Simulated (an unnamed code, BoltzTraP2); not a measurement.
## Carriers in NaLaS2

Wanted: the gap, valleys, effective masses and constant-relaxation-time transport of NaLaS2.

Calculated with the unnamed code; DFT LDA, scalar-relativistic, plane waves, PAW.

## Step 1: Starting point

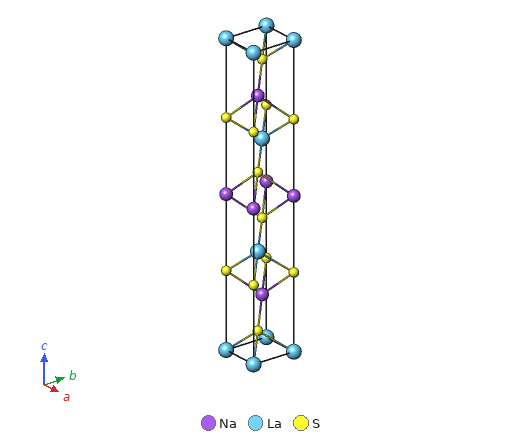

The cell as given, slightly off an axis (sodium purple, lanthanum blue, sulfur yellow). This picture shows the conventional cell, with its axes. Bonds to atoms that aren't drawn are left out. Some periodic images of atoms are drawn too.

Structure file:

```cif
data_structure
_symmetry_space_group_name_H-M 'R-3m:H'
_symmetry_Int_Tables_number 166
_cell_length_a 4.2170
_cell_length_b 4.2170
_cell_length_c 19.8515
_cell_angle_alpha 90.000
_cell_angle_beta 90.000
_cell_angle_gamma 120.000
_cell_volume 305.73
loop_
_atom_site_label
_atom_site_type_symbol
_atom_site_symmetry_multiplicity
_atom_site_Wyckoff_symbol
_atom_site_fract_x
_atom_site_fract_y
_atom_site_fract_z
_atom_site_occupancy
Na1 Na 3 b 0.33333 0.66667 0.16667 1
La1 La 3 a 0.00000 0.00000 0.00000 1
S1 S 6 c 0.66667 0.33333 0.07897 1
```

## Step 2: A first look on a coarse mesh

A cheap first run: it tells metal from semiconductor and sets the mesh and the occupations of what follows.

Input file input.yaml:

```yaml
crystal:
  lattice:
    - [2.108521, 1.217355, 6.617156]
    - [-2.108521, 1.217355, 6.617156]
    - [0.0, -2.43471, 6.617156]
  atoms:
    - { symbol: Na, position: [0.5, 0.5, 0.5] }
    - { symbol: La, position: [1.0, 0.0, 0.0] }
    - { symbol: S, position: [0.745632, 0.745632, 0.745632] }
    - { symbol: S, position: [0.254368, 0.254368, 0.254368] }
kpoints:
  mp_grid: { grid: [6, 6, 6] }
hamiltonian:
  xc: lda
scf:
  occupations: { method: gaussian, width: 0.1 }
output:
  forces: true
  stress: true
  eigenvalues: true
```

Started as:

```
$ dft run input.yaml --threads 2 --pin off --max-ram 5120MiB --backend cpu --events-out ev --progress --plain --runs-dir out
```

Numbers of over 12 decimals in the logs are rounded to 6 here.

Output:

```text
basis.fft_grid_basis auto: the FFT boxes are laid along the combinations [[1, 0, -1], [0, 1, -1], [0, 0, 1]] of the cell's own vectors, 4.217, 4.217 and 7.051 Å long. The dense box has 30×30×48 points. Along the cell's own vectors, as sized, it would have 48×48×48, 2.56 times as many. Of the 12 symmetry operations that the crystal satisfies within crystal.symmetry.tolerance (time reversal apart; of a slab, those that [...]
Engine: dft, aarch64-unknown-linux-gnu
Pseudopotentials: kind: paw
Pseudopotential: Na, paw, valence charge 9, recommended cutoff 420 eV (normal), Na.paw
Pseudopotential: La, paw, valence charge 11, recommended cutoff 420 eV (normal), La.paw
Pseudopotential: S, paw, valence charge 6, recommended cutoff 420 eV (normal), S.paw
Functional definition: SPW92
  exchange = slater_x
  correlation = pw_c
Crystal: 4 atoms, lattice volume = 101.910 Å³
Basis set: ecut = 420 eV, 2003 PW (Γ), FFT grids on a1−a3, a2−a3, a3
Bands: 20, of which v1, the nominal top of the filled ones, is band 16 counted from 1 (15 counted from 0)
Symmetry: 12 space group operations
Space group: R-3m (ITA 166), of the structure as read, at distance tolerance 4.7e-5 Å
k-points: 32 of 216
Non-local potential: Na, projectors of the file, l = 0: 3, l = 1: 2, l = 2: 1
Non-local potential: La, projectors of the file, l = 0: 3, l = 1: 2, l = 2: 2, l = 3: 3
Non-local potential: S, projectors of the file, l = 0: 2, l = 1: 2, l = 2: 2
PAW form: soft (Blöchl's): semilocal exchange-correlation on the pseudo side does not see the compensation charge
PAW frozen core: Na, regenerated for the run's functional, and the local potential with it (the file was generated under x = pbe(κ = 0.804, μ = 0.219515), c = pbe(β = 0.066725))
PAW frozen core: La, regenerated for the run's functional, and the local potential with it (the file was generated under x = pbe(κ = 0.804, μ = 0.219515), c = pbe(β = 0.066725))
PAW frozen core: S, regenerated for the run's functional, and the local potential with it (the file was generated under x = pbe(κ = 0.804, μ = 0.219515), c = pbe(β = 0.066725))
PAW one-centre angular grid: Na, 110 points (default); XC on 64 Gauss nodes
PAW one-centre angular grid: La, 590 points (default); XC on 64 Gauss nodes
PAW one-centre angular grid: S, 110 points (default); XC on 64 Gauss nodes
Initial density: superposition of atomic densities (neutral atoms: chi_scale 0, normalization atom), corrected by the library's trained network
Initial wavefunctions: pseudopotential atomic-orbital guess
Functional: x = slater, c = lda
SCF iter   1: F=—  HF=-9289.227608 eV  |F-HF|=—  |Δ(HF+E_count)|=         —  Δρ=6.46e-3  dr2=5.14e-2  ethr=1.77e-3  ⟨swp⟩=3.5  Hψ=2438  notcnv=0
preconditioner: auto → Resta (q_TF=auto, 2.249 Å⁻¹)  ε∞=4.1  [insulator: Δε(μ)=2.331 eV  Ē_g=9.796 eV  σ=0.100 eV  W_gap=1.00  n_scr=22 (ndim 8)  ℏωp=17.3 eV  f_vac=0.001  D(μ)=0.00/eV (n_scr^D=0)  ε∞_Penn≈4.1]
SCF iter   2: F=—  HF=-9289.213895 eV  |F-HF|=—  |Δ(HF+E_count)|=   1.37e-2  Δρ=2.52e-3  dr2=5.04e-3  ethr=1.61e-4  ⟨swp⟩=3.2  Hψ=1524  notcnv=0
SCF iter   3: F=—  HF=-9289.212771 eV  |F-HF|=—  |Δ(HF+E_count)|=   1.12e-3  Δρ=1.08e-3  dr2=1.14e-3  ethr=1.57e-5  ⟨swp⟩=1.3  Hψ=684  notcnv=0
SCF iter   4: F=—  HF=-9289.212527 eV  |F-HF|=—  |Δ(HF+E_count)|=   2.44e-4  Δρ=1.41e-4  dr2=2.10e-5  ethr=3.57e-6  ⟨swp⟩=2.1  Hψ=1006  notcnv=0
SCF iter   5: F=—  HF=-9289.212528 eV  |F-HF|=—  |Δ(HF+E_count)|=   1.49e-6  Δρ=5.28e-5  dr2=2.24e-6  ethr=6.57e-8  ⟨swp⟩=2.0  Hψ=1152  notcnv=0
SCF iter   6: F=-9289.212529 eV  HF=-9289.212529 eV  |F-HF|=9.42e-9  |Δ(HF+E_count)|=   8.36e-7  Δρ=7.94e-6  dr2=3.07e-8  ethr=3.13e-10  ⟨swp⟩=5.3  Hψ=3549  notcnv=0
SCF 1 converged in 6 iterations: F = -9289.212529 eV  dr2 = 3.07e-8
  greatest PAW one-centre occupation: 0.999 electrons in one spin orbital (limit 2), on the Na atom at site 0 (counted from 0), in its partial waves of l = 0
SCF converged after 6 iterations
Free energy (F): -9289.212529 eV
Harris-Foulkes:  -9289.212529 eV  (|F-HF|=9.42e-9)
Internal energy: -9289.212529 eV  (E = F + TS)
E sigma→0 (E₀):  -9289.212529 eV
Fermi energy:    6.273966 eV
--- Per-component energies (eV) ---
  E_band       = -274.510908
  E_kinetic    = 526.368464
  E_local      = -1917.514621  (includes V_loc(G=0)·N_el)
  E_nonlocal   = 275.641369
  E_hartree    = 666.859660
  E_xc         = -369.421988
  E_vxc        = -373.038048  (∫ρ·V_xc dr)
  E_paw        = -6627.167336  (= ΣΔE_a)
  E_vpaw       = -119.689696  (= ΣTr[D̂ρ^β])
  E_aug_tail   = -0.000005  (compensation charges beyond the density's cutoff)
  E_ewald      = -1844.748073
  E_core_change = 0.770001  (= ΣΔE_core)
  E_smearing   = -0.000000  (= −TS)
  E_closure    = -0.000000  (closes the sum)
  Σ components = -9289.212529   (vs F -9289.212529, Δ=0.00e0)
--- Forces (eV/Å), atoms counted from 1 ---
  atom   1  Na     0.00000000     0.00000000     0.00000000
  atom   2  La     0.00000000     0.00000000     0.00000000
  atom   3  S      0.00000000     0.00000000    -0.27703407
  atom   4  S      0.00000000    -0.00000000     0.27703407
  max |Σ_I F_I| component: 5.55e-17 eV/Å
--- Stress (GPa, compression-positive) ---
       -3.313774       0.000000       0.000000
        0.000000      -3.313774      -0.000000
        0.000000      -0.000000      -3.176113
  P = ⅓ Tr σ = -3.2679 GPa (-32.679 kbar)
--- Band table (eV; the first three rows and the last of 32) ---
  k-point 0: bands = [... 12 lower, 3.6241, 4.9918, 4.9918, 5.0110, 8.5575, 8.7162, 8.7162, 8.7970]
  k-point 1: bands = [... 12 lower, 3.7099, 4.2755, 4.8544, 5.0340, 8.2267, 8.6557, 8.7250, 8.8232]
  k-point 2: bands = [... 12 lower, 3.7571, 4.0293, 4.6200, 4.7731, 8.0963, 8.6375, 8.6433, 8.7857]
  k-point 31: bands = [... 12 lower, 3.6963, 3.7194, 4.8754, 4.8754, 8.5095, 8.7842, 8.7842, 8.7882]
```

It took 1.6 s on 2 threads of Arm Neoverse V2, shared host; peak memory 0.37 GiB.

This step gave:

* free energy: -9289.2125 eV
* pressure: -3.268 GPa
* energy per atom: -2322.3031 eV
* volume per atom: 25.48 Å³
* VBM k: 0, 0.1667, 0.1667
* CBM k: 0, -0.5, -0.5
* gap on the ground-state mesh: 2.410 eV
* direct gap on the ground-state mesh: 2.815 eV

Force by atom:

| atom | x (eV/Å) | y (eV/Å) | z (eV/Å) | size |
| --- | --- | --- | --- | --- |
| Na1 | 0.000 | 0.000 | 0.000 | 0.000 |
| La2 | 0.000 | 0.000 | 0.000 | 0.000 |
| S3 | 0.000 | 0.000 | -0.277 | 0.277 |
| S4 | 0.000 | 0.000 | 0.277 | 0.277 |

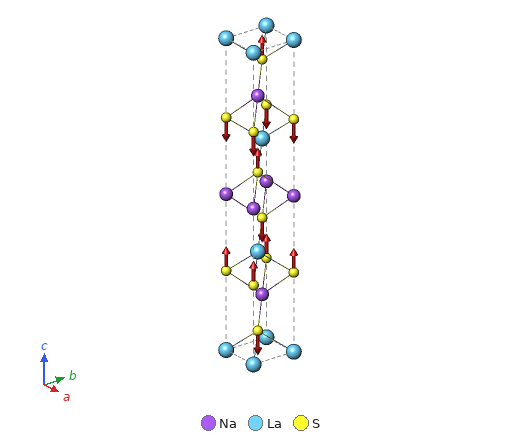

Force as arrows, the longest 0.277 eV/Å. Bonds to atoms that aren't drawn are left out. Some periodic images of atoms are drawn too.

The cell starts stretched (-3.3 GPa), and the mesh shows a gap of 2.41 eV.

## Step 3: Relaxing the structure

Gaps and masses hang on the geometry, which is therefore relaxed at this level first.

input.yaml, the sections that differ from step 2:

```yaml
kpoints:
  mp_grid: { grid: [9, 9, 9] }
scf:
  occupations: { method: gaussian, width: 0.02 }
output:
  forces: true
  stress: true
  eigenvalues: true
  write_density: true
  write_potential: true
  elf: true
  volumetric_format: npy
relax:
  adjacent_minimum: "off"
  f_tol: 0.005
  max_steps: 80
  cell: { stress_tol: 0.05 }
# crystal, hamiltonian: as in step 2
```

Output:

```text
[...]
Crystal: 4 atoms, lattice volume = 101.910 Å³
Basis set: ecut = 420 eV, 2003 PW (Γ), FFT grids on a1−a2, a2, −a2+a3
Bands: 20, of which v1, the nominal top of the filled ones, is band 16 counted from 1 (15 counted from 0)
Symmetry: 12 space group operations
[...]
k-points: 85 of 729
[...]
SCF iter   1: F=—  HF=-9289.228424 eV  |F-HF|=—  |Δ(HF+E_count)|=         —  Δρ=6.45e-3  dr2=5.15e-2  ethr=1.77e-3  ⟨swp⟩=4.6  Hψ=7028  notcnv=0
[...]
SCF iter   6: F=-9289.213021 eV  HF=-9289.213021 eV  |F-HF|=2.00e-10  |Δ(HF+E_count)|=   9.96e-7  Δρ=7.07e-6  dr2=2.97e-8  ethr=3.13e-10  ⟨swp⟩=7.7  Hψ=13061  notcnv=0
SCF 1 converged in 6 iterations: F = -9289.213021 eV  dr2 = 2.97e-8
[...]
relax step   1: F+E_penalty+E_count = -9289.21302093 eV  Δ(F+E_penalty+E_count) = +0.000e0 eV  max|allowed force component| = 2.767e-1 eV/Å  Δτ_max = 0.0000 Å  P = -3.270 GPa  Ω = 101.910 Å³  (6 SCF iters, dr2 threshold 1.00e-7 eV, accepted)
Crystal: 4 atoms, lattice volume = 92.879 Å³
Basis set: ecut = 420 eV, 1803 PW (Γ), FFT grids on a1−a2, a2, −a2+a3
[...]
iter 1 solved again at ethr=4.32e-4 eV; its pass at ethr=3.10e-3 eV (dr2=1.38e-1 eV) is discarded
[...]
SCF iter   6: F=-9289.155074 eV  HF=-9289.155074 eV  |F-HF|=9.41e-9  |Δ(HF+E_count)|=   1.26e-6  Δρ=6.35e-6  dr2=4.39e-8  ethr=1.25e-9  ⟨swp⟩=11.3  Hψ=14710  notcnv=0
SCF 2 converged in 6 iterations: F = -9289.155074 eV  dr2 = 4.39e-8
  Residual-converged pass: ⟨swp⟩=1.0  Hψ=2040  notcnv=0  max |occ|·‖R‖ = 7.1e-9 eV (tolerance 1.0e-8 eV)  dr2=4.39e-8  dr2_onsite=1.19e-8  max |Δocc| = 0.0e0
relax step   2: F+E_penalty+E_count = -9289.15507406 eV  Δ(F+E_penalty+E_count) = +5.795e-2 eV  max|allowed force component| = 9.111e-1 eV/Å  Δτ_max = 0.0853 Å  P = +4.325 GPa  Ω = 92.879 Å³  energy of the carried Pulay correction = +3.126e-4 eV  (6 SCF iters, dr2 threshold 4.00e-7 eV, rejected (line search))
Crystal: 4 atoms, lattice volume = 97.818 Å³
Basis set: ecut = 420 eV, 1899 PW (Γ), FFT grids on a1−a2, a2, −a2+a3
[...]
SCF iter   9: F=-9289.269938 eV  HF=-9289.269938 eV  |F-HF|=3.64e-12  |Δ(HF+E_count)|=  1.82e-11  Δρ=9.99e-8  dr2=2.01e-11  ethr=1.00e-12  ⟨swp⟩=6.4  Hψ=8294  notcnv=0
the search or the solves at the SCF's close seem to have found levels that the self-consistency loop had missed (the run counts 5). By its estimate they hold under 1e-12 electrons; where the run keeps them, the occupations were computed again with them
SCF 3 converged in 9 iterations: F = -9289.269938 eV  dr2 = 2.01e-11
relax step   3: F+E_penalty+E_count = -9289.26993834 eV  Δ(F+E_penalty+E_count) = -5.692e-2 eV  max|allowed force component| = 4.164e-2 eV/Å  Δτ_max = 0.0006 Å  P = -1.073 GPa  Ω = 97.818 Å³  energy of the carried Pulay correction = +1.382e-4 eV  (9 SCF iters, accepted)
[...]
relax step   4: F+E_penalty+E_count = -9289.27836115 eV  Δ(F+E_penalty+E_count) = -8.423e-3 eV  max|allowed force component| = 1.284e-3 eV/Å  Δτ_max = 0.0188 Å  P = +0.158 GPa  Ω = 95.144 Å³  energy of the carried Pulay correction = +2.315e-4 eV  (5 SCF iters, dr2 threshold 4.00e-7 eV, accepted)
[...]
relax step   5: F+E_penalty+E_count = -9289.27864048 eV  Δ(F+E_penalty+E_count) = -2.793e-4 eV  max|allowed force component| = 1.568e-2 eV/Å  Δτ_max = 0.0045 Å  P = +0.023 GPa  Ω = 95.393 Å³  energy of the carried Pulay correction = +2.227e-4 eV  (4 SCF iters, dr2 threshold 1.42e-7 eV, accepted)
[...]
relax step   6: F+E_penalty+E_count = -9289.27867944 eV  Δ(F+E_penalty+E_count) = -3.895e-5 eV  max|allowed force component| = 1.458e-4 eV/Å  Δτ_max = 0.0026 Å  P = -0.003 GPa  Ω = 95.363 Å³  energy of the carried Pulay correction = +2.238e-4 eV  (4 SCF iters, dr2 threshold 1.54e-8 eV, accepted)
[...]
SCF iter   4: F=-9289.278482 eV  HF=-9289.278482 eV  |F-HF|=1.82e-12  |Δ(HF+E_count)|=  1.82e-12  Δρ=1.37e-7  dr2=1.47e-11  ethr=1.00e-12  ⟨swp⟩=6.5  Hψ=9412  notcnv=0
SCF 7 converged in 4 iterations: F = -9289.278482 eV  dr2 = 1.47e-11
relax step   7: F+E_penalty+E_count = -9289.27848236 eV  Δ(F+E_penalty+E_count) = +1.971e-4 eV  max|allowed force component| = 1.362e-4 eV/Å  Δτ_max = 0.0000 Å  P = -0.004 GPa  Ω = 95.363 Å³  stress off target by 3.84e-3 GPa  SCF on the basis re-selected at this cell (its energy is not comparable with the rows above)  (4 SCF iters)
basis re-selected at this cell: Δ(F+E_penalty+E_count) = +1.971e-4 eV, ΔP = -0.000 GPa vs the last step (what re-selecting the basis moved, of the pressure what is left beyond the Pulay correction that the steps carried, after the strain that the cell walked since its last selection, with what the two solves' SCF thresholds leave and, on support functions, any second-order correction that the steps lacked; it is no m [...]
SCF converged after 4 iterations
Free energy (F): -9289.278482 eV
[...]
Internal energy: -9289.278482 eV  (E = F + TS)
E sigma→0 (E₀):  -9289.278482 eV
Fermi energy:    6.942047 eV
[...]
--- Forces (eV/Å), atoms counted from 1 ---
  atom   1  Na    -0.00000000    -0.00000000    -0.00000000
  atom   2  La    -0.00000000     0.00000000    -0.00000000
  atom   3  S      0.00000000     0.00000000    -0.00013622
  atom   4  S     -0.00000000    -0.00000000     0.00013622
  max |Σ_I F_I| component: 4.63e-18 eV/Å
--- Stress (GPa, compression-positive) ---
       -0.003842       0.000000      -0.000000
        0.000000      -0.003842      -0.000000
       -0.000000      -0.000000      -0.003164
  P = ⅓ Tr σ = -0.0036 GPa (-0.036 kbar)
--- Band table (eV; the first three rows and the last of 85) ---
  k-point 0: bands = [... 12 lower, 4.1345, 5.6489, 5.6489, 5.7179, 9.4114, 9.4114, 9.4306, 9.7119]
  k-point 1: bands = [... 12 lower, 4.1853, 5.2688, 5.5722, 5.7371, 9.0899, 9.4494, 9.6331, 9.7213]
  k-point 2: bands = [... 12 lower, 4.2743, 4.5179, 5.4528, 5.6231, 8.9037, 9.4862, 9.5503, 9.7397]
  k-point 84: bands = [... 12 lower, 4.2857, 4.9119, 5.2308, 5.4185, 9.0004, 9.5130, 9.5614, 9.6879]
--- Relaxed structure (6 steps of the walk, 5 accepted, 1 SCFs on fresh bases) ---
  F+E_penalty+E_count = -9289.27848236 eV   max|allowed force component| = 1.362e-4 eV/Å   (the final SCF, on the basis selected at the relaxed cell)
  cell:  # Å, volume = 95.3629 Å³
    - [2.076207, 1.198699, 6.386271]
    - [-2.076207, 1.198699, 6.386271]
    - [0, -2.397397, 6.386271]
  atoms:
    - { symbol: Na, position: [0.5, 0.5, 0.5] }
    - { symbol: La, position: [1.0, 5.551115123125783e-17, 0.0] }
    - { symbol: S, position: [0.746450, 0.746450, 0.746450] }
    - { symbol: S, position: [0.253550, 0.253550, 0.253550] }
```

Run time: 35 s. Hardware: 2 threads; peak memory 0.48 GiB; 68 s of CPU time.

Step by step:

| step | energy less that of the first step (eV) | largest force component (eV/Å) | pressure (GPa) | volume (Å³) |
| --- | --- | --- | --- | --- |
| 1 | 0.0000 | 0.2767 | -3.27 | 101.91 |
| 2 | 0.0579 | 0.9111 | 4.32 | 92.88 |
| 3 | -0.0569 | 0.0416 | -1.07 | 97.82 |
| 4 | -0.0653 | 0.0013 | 0.16 | 95.14 |
| 5 | -0.0656 | 0.0157 | 0.02 | 95.39 |
| 6 | -0.0657 | 0.0001 | 0.00 | 95.36 |
| 7* | -0.0655 | 0.0001 | 0.00 | 95.36 |

Relaxation steps marked * repeat the geometry before them on a plane-wave basis chosen anew for their cell, so energy and pressure can jump there. Relaxation step 2 was tried and not accepted.

Forces are held to the 12 operations that the run works with; a distortion that breaks them can't arise in this run.

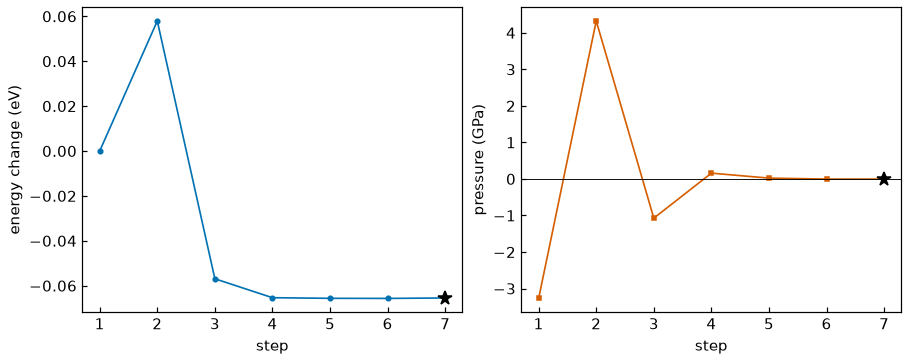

Energy and pressure along the relaxation. Stars mark steps on a basis chosen anew.

| conventional cell, symmetrised | before | after | change |
| --- | --- | --- | --- |
| a (Å) | 4.217 | 4.152 | -1.5 % |
| b (Å) | 4.217 | 4.152 | -1.5 % |
| c (Å) | 19.851 | 19.159 | -3.5 % |
| volume (Å³/atom) | 25.48 | 23.84 | -6.4 % |

The atoms that moved most (Å, as changes of fractional coordinates times the final cell):

| atom | dx | dy | dz | length |
| --- | --- | --- | --- | --- |
| S3 | 0.000 | 0.000 | 0.016 | 0.016 |
| S4 | 0.000 | 0.000 | -0.016 | 0.016 |

Final coordinates:

```xyz
4
Lattice="2.0762 1.1987 6.3863 -2.0762 1.1987 6.3863 0.0000 -2.3974 6.3863" Properties=species:S:1:pos:R:3 pbc="T T T"
Na    0.0000    0.0000    9.5794
La    2.0762    1.1987    6.3863
S     0.0000    0.0000   14.3011
S     0.0000    0.0000    4.8577
```

Numbers from this step:

```
free energy                         : -9289.2785 eV
pressure                            : -0.003616 GPa
energy per atom                     : -2322.3196 eV
volume per atom                     : 23.84 Å³
VBM k                               : 0, 0.1111, 0.1111
CBM k                               : 0.1111, -0.4444, -0.4444
gap on the ground-state mesh        : 2.378 eV
direct gap on the ground-state mesh : 2.773 eV
```

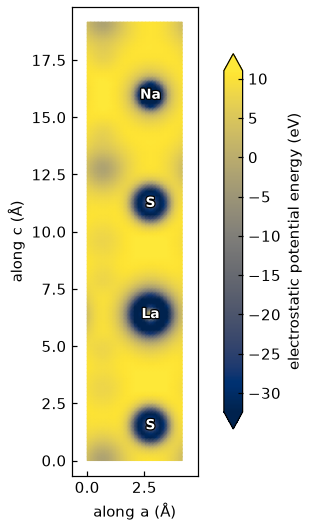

Electrostatic potential energy in the ac plane of the conventional cell at fractional y = 0.333, with atoms of Na and La and S within 0.2 Å of it. With pseudopotentials it is smooth inside the atoms' cores, unlike the true potential.

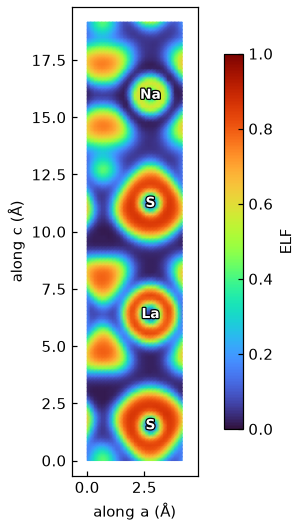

ELF in the ac plane of the conventional cell at fractional y = 0.333, with atoms of Na and La and S within 0.2 Å of it. It is the smooth field of the valence electrons, not physical close to the nuclei.

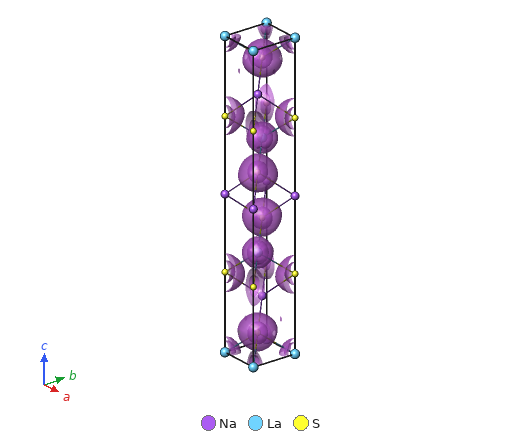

Surface of ELF = 0.79. Bonds to atoms that aren't drawn are left out.

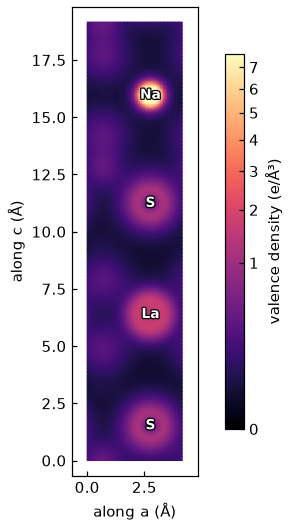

Valence density in the ac plane of the conventional cell at fractional y = 0.333, with atoms of Na and La and S within 0.2 Å of it. It is the smooth field of the valence electrons, not physical close to the nuclei. The colour scale is stretched toward low values.

## Step 4: Tighter thresholds

The runs that follow take small differences, which need a base closer to rest than an ordinary relaxation gives.

Input file input.yaml:

```yaml
crystal:
  lattice:
    - [2.076206865, 1.1986985924, 6.3862714977]
    - [-2.076206865, 1.1986985924, 6.3862714977]
    - [0.0, -2.3973971848, 6.3862714977]
  atoms:
    - { symbol: Na, position: [0.5, 0.5, 0.5] }
    - { symbol: La, position: [1.0, 0.0, 0.0] }
    - { symbol: S, position: [0.7464503156, 0.7464503156, 0.7464503156] }
    - { symbol: S, position: [0.2535496844, 0.2535496844, 0.2535496844] }
kpoints:
  mp_grid: { grid: [9, 9, 9] }
hamiltonian:
  xc: lda
scf:
  occupations: { method: fixed }
output:
  forces: true
  stress: true
  eigenvalues: true
relax:
  adjacent_minimum: "off"
  f_tol: 0.001
  max_steps: 60
  cell: { stress_tol: 0.01 }
```

Output:

```text
[...]
Crystal: 4 atoms, lattice volume = 95.363 Å³
Basis set: ecut = 420 eV, 1833 PW (Γ), FFT grids on a1−a3, a2−a3, a3
Bands: 20, of which v1, the nominal top of the filled ones, is band 16 counted from 1 (15 counted from 0)
Symmetry: 12 space group operations
[...]
k-points: 85 of 729
[...]
cell:  # Å, volume = 95.3629 Å³
    - [2.076207, 1.198699, 6.3862714977]
    - [-2.076207, 1.198699, 6.3862714977]
    - [0.0, -2.397397, 6.3862714977]
  atoms:
    - { symbol: Na, position: [0.500000, 0.500000, 0.5] }
    - { symbol: La, position: [1.0, 0.0, -5.551115123125783e-17] }
    - { symbol: S, position: [0.746450, 0.746450, 0.746450] }
    - { symbol: S, position: [0.2535496844, 0.2535496844, 0.2535496844] }
[key lines of the parts left out:]
SCF converged after 6 iterations
Free energy (F): -9289.278482 eV
Fermi energy:    5.753126 eV
P = ⅓ Tr σ = -0.0036 GPa (-0.036 kbar)
```

The job ended after 8.1 s (2 threads; peak memory 0.45 GiB; 16 s of CPU time).

Little changed from the start: no atom moved by 0.005 Å and no cell edge by 0.1 %.

(Part 1 of 3 ends here.)

[Launcher and loader lines and one remark on files are left out of these logs.]

[Logs are printed without paths, hosts, clocks, repeated set-up lines and the standing remarks that a program may print on its own settings, such as how far it seeks lower states.]

[Hosts, paths, dates, database ids (printed as entryN), source tags and the programs' standing remarks are cut or masked in the printed files.]
